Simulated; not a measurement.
# Charge states of Fe_Al in Al₂O₃

Fe on an Al site (Fe_Al) in Al₂O₃ (R3̄c), in a supercell of 80 atoms, by PBEsol. Formation energies are given with chemical potentials of the pure elements. For Al that is the Al-rich limit. Other conditions shift all charge states alike, by an amount that depends on the compounds of Fe too. The solid line is the lowest formation energy, dotted lines continue each charge state, and the slope is the charge.

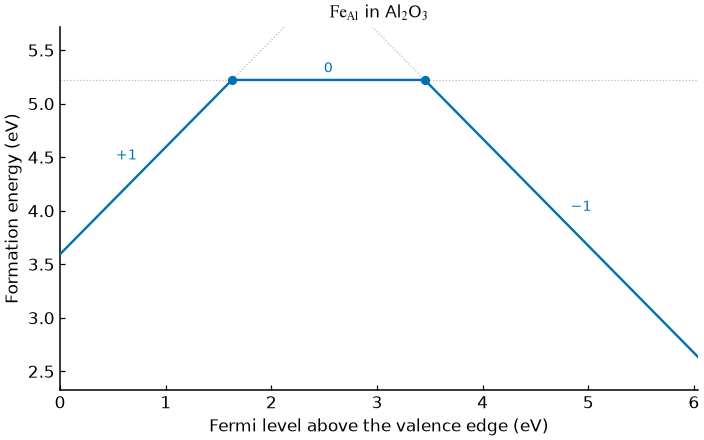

## Questions

1. Which charge state is the lowest with the Fermi level 1.2 eV above the valence edge, and what does the defect cost there?
2. Where is the level ε(0/−1)?
3. Does it act as a donor or an acceptor when the Fermi level is in the middle of the gap?

## Answers

1. +1, at 4.79 eV.
2. 3.45 eV above the valence edge, which is 2.59 eV below the conduction edge.
3. Neither: it is neutral there.

Charge states from +1 to −1 were run. Charged states carry corrections for the periodic images and the potential's zero, of up to 0.34 eV. PBEsol gives a gap of 6.04 eV, probably less than the measured one, and it can misplace deep levels by an eV or more. Fe is taken from the pure element. If one of its compounds is more stable under these conditions, the defect costs more, by the same amount in every charge state.

Unless a measurement is named, the values are calculated.

Measured cost of this study's runs, whether or not they are used above, all on 4 threads of Arm Neoverse V1, shared host:

| run | level | formula | atoms | charge | k-mesh | cutoff | runs | wall time |
| --- | --- | --- | --- | --- | --- | --- | --- | --- |
| relaxation of atoms | PBEsol | Al31FeO48 | 80 | -1 | 1×1×1 | 420 eV | 1 | 51 s |
| relaxation of atoms | PBEsol, spin-polarised | Al31FeO48 | 80 | -1 | 1×1×1 | 420 eV | 2 | 2.1 to 2.9 min each |
| relaxation of atoms | PBEsol, spin-polarised | Al31FeO48 | 80 | 0 | 1×1×1 | 420 eV | 3 | 93 s to 3.8 min each |
| relaxation of atoms | PBEsol | Al31FeO48 | 80 | +1 | 1×1×1 | 420 eV | 1 | 93 s |
| relaxation of atoms | PBEsol, spin-polarised | Al31FeO48 | 80 | +1 | 1×1×1 | 420 eV | 2 | 2.7 to 3.9 min each |
| relaxation of atoms and bands | PBEsol | Al2O3 | 10 | 0 | 2×2×2 | 420 eV | 1 | 2.6 s |
| SCF, from a saved state | PBEsol | Al31FeO48 | 80 | -1 | 2×2×2 | 420 eV | 1 | 33 s |
| SCF, from a saved state | PBEsol, spin-polarised | Al31FeO48 | 80 | 0 | 2×2×2 | 420 eV | 6 | 1.9 to 4.2 min each |
| SCF and fields at the nuclei, from a saved state | PBEsol, spin-polarised | Al31FeO48 | 80 | -1 | 2×2×2 | 420 eV | 2 | 2.4 to 3.3 min each |
| SCF and fields at the nuclei, from a saved state | PBEsol, spin-polarised | Al31FeO48 | 80 | 0 | 2×2×2 | 420 eV | 3 | 2.4 min each |
| SCF, from a saved state | PBEsol | Al31FeO48 | 80 | +1 | 2×2×2 | 420 eV | 1 | 1.8 min |
| SCF and fields at the nuclei, from a saved state | PBEsol, spin-polarised | Al31FeO48 | 80 | +1 | 2×2×2 | 420 eV | 2 | 2.3 to 3.2 min each |
| SCF and bands | PBEsol | Al2O3 | 10 | 0 | 4×4×4 | 420 eV | 1 | 2.8 s |
| place-levels (post-processing) | PBEsol | Al31FeO48 | 80 | 0 | – | – | 1 | 1 s |

Each time is that of one step. Some steps read the files of earlier runs, which need not all be listed here.
